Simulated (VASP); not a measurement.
# The band structure of SnSe, by element

SnSe (space group Fm3̄m, No. 225), with a = 5.885 Å. An LDA calculation by VASP (a plane-wave cutoff of 350 eV and 6 × 6 × 6 k-points). The size of the dots shows how much of each state lies on each element, as shares of the weight projected on atoms.

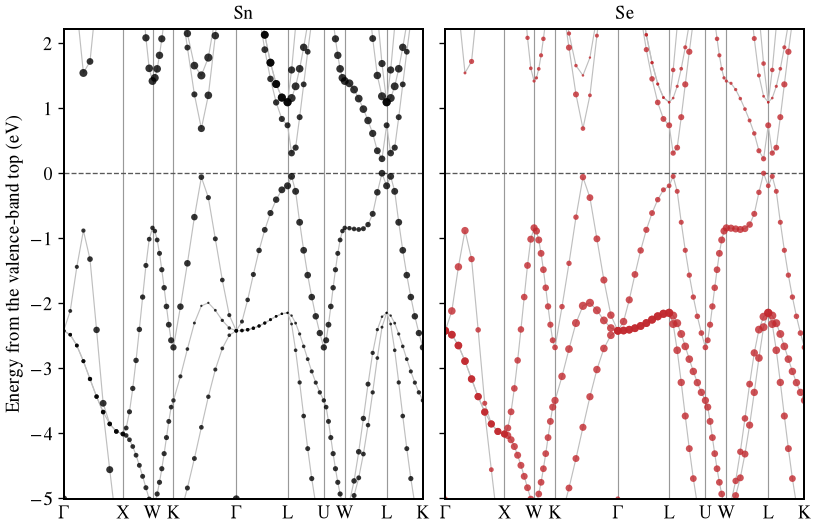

At the valence-band top, between L and W (about 11 % of the way from L), 63 % of the weight lies on Sn and 37 % on Se. At the conduction-band bottom, between L and W (about 11 % of the way from L), 62 % of the weight lies on Sn and 38 % on Se. Both band edges lie between L and W (about 11 % of the way from L) on this path. The smallest gap on the path, 0.22 eV, is a vertical one to within 0.01 eV. The run leaves out spin–orbit coupling, which for Sn splits and shifts bands noticeably.

The run (VASP, SCF and bands, LDA, SnSe, 2 atoms, k-mesh 6×6×6, cutoff 350 eV) took 9.4 s on 4 MPI ranks of Intel Xeon 6975P-C (Granite Rapids), shared host.
